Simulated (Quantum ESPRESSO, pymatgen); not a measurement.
# How much do settings move the PBEsol cell of Ba2NiWO6?, part 2 of 2

A determination of Ba2NiWO6 (Kristallografiya 19 386 1974; from the Crystallography Open Database) has the symmetry Fm-3m by its coordinates and, in the standard setting, a = 8.0660 Å; the temperature isn't stated. Of 1 other database entry left by a screen for date, conditions and known doubts (one for each paper, copies merged, outliers from papers on other subjects dropped), 1 agrees within 0.3 % on the edges; its volume differs by -0.1 %. The calculations give a static lattice, without the thermal and zero-point expansion that the measured cell holds, so a cell somewhat smaller than measured can be the better one. The base settings aren't converged: a higher cutoff moves the PBEsol volume by +0.5 %. Before PBEsol is judged against this, how far do numerical settings move its result?

Plane-wave DFT relaxations.

So far. Step 3 (PBEsol, k-mesh 3×3×3): PBEsol, k-mesh 3×3×3: volume error -2.0 %, against -2.0 % for PBEsol; the edges move by 0.01 % at most. Step 4 (PBEsol, cutoff 735 eV): PBEsol, cutoff 735 eV: volume error -1.5 %, against -2.0 % for PBEsol; the edges move by 0.17 % at most.

## Step 5: PBEsol, cutoff 408 eV

Level of this step: DFT, PBEsol, plane waves, GBRV 1.5 ultrasoft potentials, scalar-relativistic, ferromagnetic start, cell and ions relaxed at zero pressure, no thermal or zero-point expansion (Quantum ESPRESSO).

This run takes the base input with another plane-wave cutoff, for wavefunctions and density alike. Stress converges more slowly with the basis than energy does, so cells feel a low cutoff first.

Contents of pw.in:

```
&control
  calculation = 'vc-relax'
  pseudo_dir = './'
  outdir = './tmp'
  disk_io = 'none'
  tstress = .true.
  tprnfor = .true.
  forc_conv_thr = 3.89e-04
  etot_conv_thr = 1.0e-4
  nstep = 60
/
&system
  ibrav = 0
  nat = 10
  ntyp = 4
  ecutwfc = 30
  ecutrho = 180
  occupations = 'smearing'
  smearing = 'fd'
  degauss = 0.00367
  nspin = 2
  starting_magnetization(2) = 0.40
/
&electrons
  conv_thr = 5.0e-08
  mixing_beta = 0.4
  electron_maxstep = 120
/
&ions
/
&cell
  press_conv_thr = 0.15
/
ATOMIC_SPECIES
  Ba 137.327 ba_pbesol_v1.uspp.F.UPF
  Ni 58.693 ni_pbesol_v1.4.uspp.F.UPF
  W 183.840 w_pbesol_v1.2.uspp.F.UPF
  O 15.999 o_pbesol_v1.2.uspp.F.UPF
CELL_PARAMETERS angstrom
  0.00000000 4.03300000 4.03300000
  4.03300000 0.00000000 4.03300000
  4.03300000 4.03300000 0.00000000
ATOMIC_POSITIONS crystal
  Ba 0.25000000 0.25000000 0.25000000
  Ba 0.75000000 0.75000000 0.75000000
  Ni 0.50000000 0.50000000 0.50000000
  W 0.00000000 0.00000000 0.00000000
  O 0.77000000 0.23000000 0.23000000
  O 0.23000000 0.77000000 0.23000000
  O 0.23000000 0.77000000 0.77000000
  O 0.77000000 0.23000000 0.77000000
  O 0.23000000 0.23000000 0.77000000
  O 0.77000000 0.77000000 0.23000000
K_POINTS automatic
  6 6 6 0 0 0
```

The run is started by

```bash
$ OMP_NUM_THREADS=1 mpirun -n 4 pw.x -nk 4 -in pw.in > pw.x.log
```

The program printed:

```text
[banner, memory and clock lines left out]
Program PWSCF v.7.5 starts

          URL

     Message from routine setup:
     using ibrav=0 with symmetry is DISCOURAGED, use correct ibrav instead

     G-vector sticks info

     bravais-lattice index     =            0
     lattice parameter (alat)  =      10.7781  a.u.
     unit-cell volume          =     885.3424 (a.u.)^3
     number of atoms/cell      =           10
[...]
Computing stress (Cartesian axis) and pressure

     negative rho (up, down):  1.166E-01 1.165E-01
          total   stress  (Ry/bohr**3)                   (kbar)     P=     -119.71
[...]
0.00000000  -0.00081380   0.00000000            0.00     -119.71        0.00
   0.00000000   0.00000000  -0.00081380            0.00        0.00     -119.71

     Message from routine punch:
     Nothing written, as per user request (disk_io='none')

     [... timings left out ...]
[key lines of the parts left out:]
!    total energy              =    -836.42594377 Ry
total magnetization       =     2.00 Bohr mag/cell
the Fermi energy is    13.9424 ev
convergence has been achieved in  14 iterations
```

It took 3.2 min on 4 MPI ranks of Arm Neoverse V2, shared host; peak memory 0.77 GiB; 13 min of CPU time.

Conventional cell: a = 7.8088 Å (-3.19 %); volume 11.904 Å³ an atom; total moment 2.00 μB a primitive cell.

The last calculation, on a fresh basis, leaves -11.97 GPa. So large a residue means that the walk and the final basis disagree, and the cell can't be trusted at this setting.

PBEsol, cutoff 408 eV: volume error -9.3 %, against -2.0 % for PBEsol; the edges move by 2.54 % at most.

It is left out of the comparison.

## Step 6: PBEsol, k-mesh 8×8×8

This run takes the base input with another k-mesh, to see whether the cell has converged in Brillouin-zone sampling.

pw.in, as its differences from that of step 5:

```diff
@@ -15,4 +15,4 @@
   ntyp = 4
-  ecutwfc = 30
-  ecutrho = 180
+  ecutwfc = 40
+  ecutrho = 240
   occupations = 'smearing'
@@ -54,2 +54,2 @@
 K_POINTS automatic
-  6 6 6 0 0 0
+  8 8 8 0 0 0
```

The program printed:

```text
[banner, memory and clock lines left out]
Program PWSCF v.7.5 starts

          URL

     Message from routine setup:
     using ibrav=0 with symmetry is DISCOURAGED, use correct ibrav instead

     G-vector sticks info

     bravais-lattice index     =            0
     lattice parameter (alat)  =      10.7781  a.u.
     unit-cell volume          =     885.3424 (a.u.)^3
     number of atoms/cell      =           10
[...]
Computing stress (Cartesian axis) and pressure

     negative rho (up, down):  1.194E-01 1.192E-01
          total   stress  (Ry/bohr**3)                   (kbar)     P=       -1.81
[...]
-0.00000000  -0.00001234   0.00000000           -0.00       -1.81        0.00
   0.00000000  -0.00000000  -0.00001234            0.00       -0.00       -1.81

     Message from routine punch:
     Nothing written, as per user request (disk_io='none')

     [... timings left out ...]
[key lines of the parts left out:]
!    total energy              =    -836.67948285 Ry
total magnetization       =     2.00 Bohr mag/cell
the Fermi energy is    12.3484 ev
convergence has been achieved in  16 iterations
```

The job ended after 9.9 min (4 MPI ranks; peak memory 1.1 GiB; 40 min of CPU time).

Conventional cell: a = 8.0123 Å (-0.67 %); volume 12.859 Å³ an atom; total moment 2.00 μB a primitive cell.

PBEsol, k-mesh 8×8×8: volume error -2.0 %, against -2.0 % for PBEsol; the edges move by 0.00 % at most.

## Step 7: PBEsol (QE, PseudoDojo)

Quantum ESPRESSO runs PBEsol again with another set of potentials, PseudoDojo 0.4.1 norm-conserving, and a cutoff of 1143 eV that wasn't tested.

pw.in, as its differences from that of step 6:

```diff
@@ -15,4 +15,4 @@
   ntyp = 4
-  ecutwfc = 40
-  ecutrho = 240
+  ecutwfc = 84
+  ecutrho = 336
   occupations = 'smearing'
@@ -34,6 +34,6 @@
 ATOMIC_SPECIES
-  Ba 137.327 ba_pbesol_v1.uspp.F.UPF
-  Ni 58.693 ni_pbesol_v1.4.uspp.F.UPF
-  W 183.840 w_pbesol_v1.2.uspp.F.UPF
-  O 15.999 o_pbesol_v1.2.uspp.F.UPF
+  Ba 137.327 Ba.upf
+  Ni 58.693 Ni.upf
+  W 183.840 W.upf
+  O 15.999 O.upf
 CELL_PARAMETERS angstrom
@@ -54,2 +54,2 @@
 K_POINTS automatic
-  8 8 8 0 0 0
+  6 6 6 0 0 0
```

The program printed:

```text
[banner, memory and clock lines left out]
Program PWSCF v.7.5 starts

          URL

     Message from routine setup:
     using ibrav=0 with symmetry is DISCOURAGED, use correct ibrav instead

     G-vector sticks info

     bravais-lattice index     =            0
     lattice parameter (alat)  =      10.7781  a.u.
     unit-cell volume          =     885.3424 (a.u.)^3
     number of atoms/cell      =           10
[...]
Computing stress (Cartesian axis) and pressure

          total   stress  (Ry/bohr**3)                   (kbar)     P=       -2.13
[...]
0.00000000  -0.00001448  -0.00000000            0.00       -2.13       -0.00
   0.00000000  -0.00000000  -0.00001448            0.00       -0.00       -2.13

     Message from routine punch:
     Nothing written, as per user request (disk_io='none')

     [... timings left out ...]
[key lines of the parts left out:]
!    total energy              =    -797.91787180 Ry
total magnetization       =     2.00 Bohr mag/cell
the Fermi energy is    12.4225 ev
convergence has been achieved in  14 iterations
```

Wall time 9.6 min (4 MPI ranks); peak memory 1.1 GiB; 38 min of CPU time.

Conventional cell: a = 8.0000 Å (-0.82 %); volume 12.800 Å³ an atom; total moment 2.00 μB a primitive cell.

PBEsol (QE, PseudoDojo): volume error -2.4 %, against -2.0 % for PBEsol; the edges move by 0.15 % at most.

## Step 8: PBEsol, one more line

The next run changes the settings shown in the input.

pw.in, as its differences from that of step 7:

```diff
@@ -9,3 +9,3 @@
   etot_conv_thr = 1.0e-4
-  nstep = 60
+  nstep = 30
 /
@@ -15,4 +15,4 @@
   ntyp = 4
-  ecutwfc = 84
-  ecutrho = 336
+  ecutwfc = 40
+  ecutrho = 240
   occupations = 'smearing'
@@ -20,2 +20,3 @@
   degauss = 0.00367
+  encut = 520
   nspin = 2
@@ -34,6 +35,6 @@
 ATOMIC_SPECIES
-  Ba 137.327 Ba.upf
-  Ni 58.693 Ni.upf
-  W 183.840 W.upf
-  O 15.999 O.upf
+  Ba 137.327 ba_pbesol_v1.uspp.F.UPF
+  Ni 58.693 ni_pbesol_v1.4.uspp.F.UPF
+  W 183.840 w_pbesol_v1.2.uspp.F.UPF
+  O 15.999 o_pbesol_v1.2.uspp.F.UPF
 CELL_PARAMETERS angstrom
```

The program printed:

```text
[banner, memory and clock lines left out]
Program PWSCF v.7.5 starts

          URL

 %%%%%%%%%%%%%%%%%%%%%%%%%%%%%%%%%%%%%%%%%%%%%%%%%%%%%%%%%%%%%%%%%%%%%%%%%%%%%%
     Error in routine  read_namelists (1):
      bad line in namelist &system: "  encut = 520" (error could be in the previous line)
 %%%%%%%%%%%%%%%%%%%%%%%%%%%%%%%%%%%%%%%%%%%%%%%%%%%%%%%%%%%%%%%%%%%%%%%%%%%%%%

     stopping ...
MPI_ABORT was invoked on rank 1 in communicator MPI_COMM_WORLD
  Errorcode: 1

NOTE: invoking MPI_ABORT causes Open MPI to kill all MPI processes.
You may or may not see output from other processes, depending on
exactly when Open MPI kills them.

"abort". This may have caused other processes in the application to be
terminated by signals sent by prterun (as reported here).
```

Elapsed: 0.5 s, on 4 MPI ranks; peak memory 0.07 GiB.

The run ended with an error.

The program's message: “Error in routine  read_namelists (1): bad line in namelist &system: "  encut = 520" (error could be in the previous line)”

The fault put into the input: keyword of another program.

The parser knows no such key and stops before any work. The cure is to delete the line or use this program's own name for the setting.

## Step 9: All runs together

```csv
run,Δa (%),ΔV (%),largest atom shift from the start (Å),wall time
PBEsol,-0.67,-2.0,0.091,5.4 min
"PBEsol, k-mesh 3×3×3",-0.66,-2.0,0.090,2.2 min
"PBEsol, cutoff 735 eV",-0.50,-1.5,0.089,9.5 min
"PBEsol, k-mesh 8×8×8",-0.67,-2.0,0.091,9.9 min
"PBEsol (QE, PseudoDojo)",-0.82,-2.4,0.087,9.6 min
```

Shifts are changes of fractional coordinates times the final cell. Quantum ESPRESSO times are on 4 MPI ranks of Arm Neoverse V2, shared host.

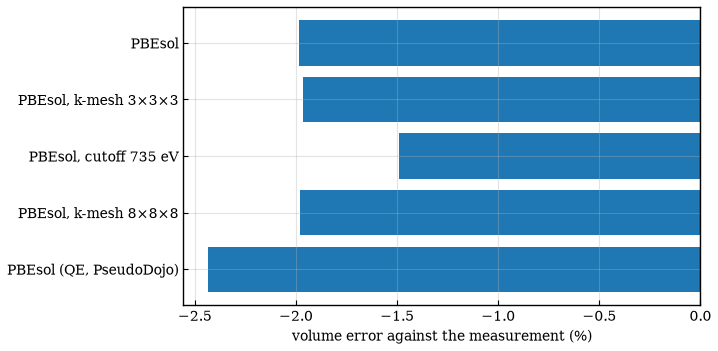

Volume error of each run; bars to the left are cells smaller than measured.

## Step 10: What came out

```yaml
measured_volume: 13.119 Å³ an atom
pbesol_base_settings: 12.859 Å³ an atom (-2.0 %)
range_over_the_runs_of_the_table: -2.4 to -1.5 %
```

What this shows: Among the runs of the table, settings and potentials move the PBEsol volume by 0.5 points at most (PBEsol, cutoff 735 eV) and single edges by 0.17 %, against a volume error of -2.0 % in the base run. A denser mesh and a higher cutoff move no edge by more than 0.17 %, so the base run isn't converged beyond that, and a plateau wasn't shown. With other potentials the volume differs by -0.4 points (PBEsol (QE, PseudoDojo)); against the run at the higher cutoff the differences are -0.9 points. Thermal and zero-point motion add to the measured volume, from a few tenths of a percent in stiff or open networks to a few percent in soft salts, soft metals and crystals of the lightest elements. A static lattice lacks it, so the fair target lies below the measured volume, by an amount that wasn't calculated. All magnetic runs start ferromagnetic and no other order was tried. Where the real compound is an antiferromagnet or a paramagnet, as most 3d oxides, halides and chalcogenides are, the errors mix the functional with the wrong order and are no fair test of it. No run shown here has spin-orbit coupling, which can matter for elements this heavy. The series held 9 more runs that this account leaves out, of which 1 used unsound settings on purpose. Their results may lie outside the ranges given here.

[Logs are printed without paths, hosts, clocks, repeated set-up lines and the standing remarks that a program may print on its own settings, such as how far it seeks lower states.]

[Hosts, paths, dates, database ids (printed as entryN), source tags and the programs' standing remarks are cut or masked in the printed files.]

[Quantum ESPRESSO's closing line is left out.]
